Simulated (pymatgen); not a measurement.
# NdNi₂Si₂ with part of its Nd replaced by Yb

NdNi₂Si₂ in the tetragonal space group I4/mmm, a = 4.019 Å and c = 9.577 Å. Kinematic patterns for neutrons of 2.41 Å, with 40 % of the Nd atoms replaced at random by Yb. Each pattern is scaled to its strongest line.

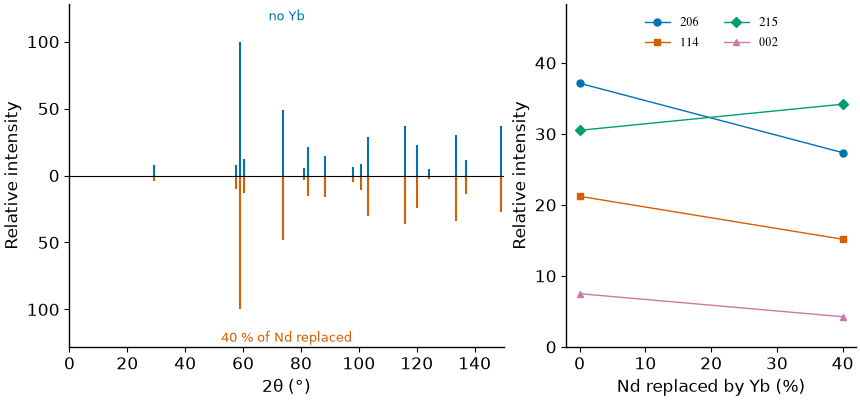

(206) at 149.21° changes most, from 37 % of the strongest line to 27 %. The cell was kept fixed, so the lines stay where they are; in a real solid solution the lattice constants would change too and shift them.

Unless a measurement is named, the values are calculated.

Wall times of the underlying runs (pymatgen, neutron powder pattern, NdSi2Ni2): 2 runs, 1.3 s each, on 1 thread of Arm Neoverse V2, shared host.
